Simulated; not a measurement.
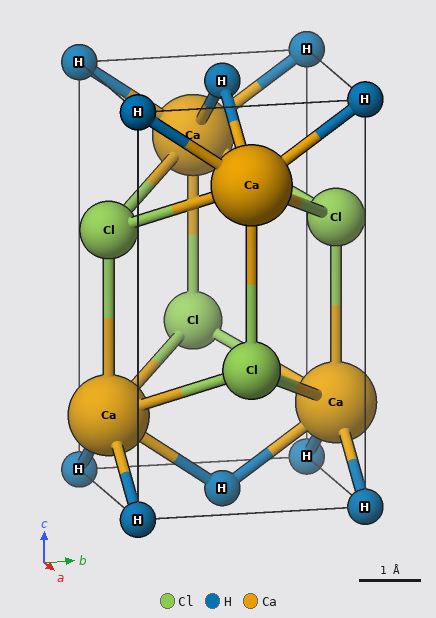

The crystal in a ball-and-stick representation, seen slightly off an axis. The lines enclose the conventional unit cell; boundary atoms appear with their images. Cell: a = 3.86 Å, b = 3.86 Å, c = 6.86 Å, α = 90.00°, β = 90.00°, γ = 90.00°.

The structure is a structure as deposited in the Crystallography Open Database, scaled to 101.2 % of the listed volume; no relaxation was done. It was the input of a calculation with the program.

Give a description of the structure.

Answer. The stoichiometry is CaHCl. Space group P4/nmm (No. 129), lattice primitive tetragonal. The prototype is PbFCl type. With Z = 2, the cell contains 2 Ca, 2 H, 2 Cl. Cl bonds to five Ca at about 2.9 to 3.1 Å. Each H atom is coordinated by four Ca in a tetrahedral arrangement at about 2.3 Å. Each Ca is bonded to five Cl and four H (about 2.9 to 3.1 Å to Cl, 2.3 Å to H). The bonds build a three-dimensional framework.

Computational set-up: DFT, PAW plane waves, r2SCAN, plane waves up to 500 eV, k-grid 7×7×4, Gaussian smearing of 0.014 eV, no spin polarisation.

How large a gap does the method give, if there is one?

Answer. An insulator at this level, with a gap of 4.19 eV on the k-mesh.

What does a Bader analysis give?

Answer. Ca +1.56 e; H -0.73 e; Cl -0.83 e.

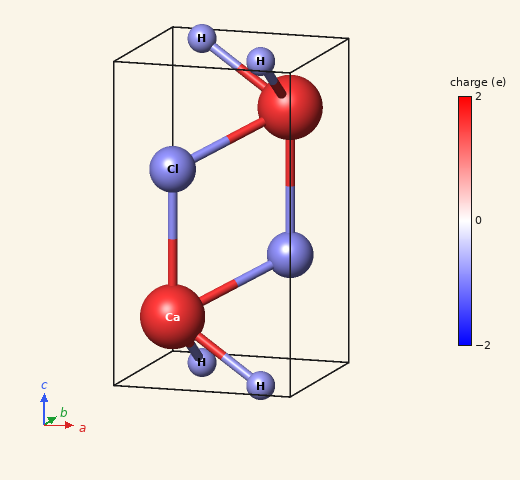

The atoms coloured by those charges. The run's cell of 6 atoms is drawn, so axes and origin can differ from the first picture.

Can this geometry be taken as optimised?

Answer. No. The largest force is 0.08 eV/Å, on Ca. The pressure is -1.2 GPa, so the cell would contract.

Time and hardware: the run behind this (6 atoms in its input) took 47 s on one thread (processor not recorded). The program was a development build.
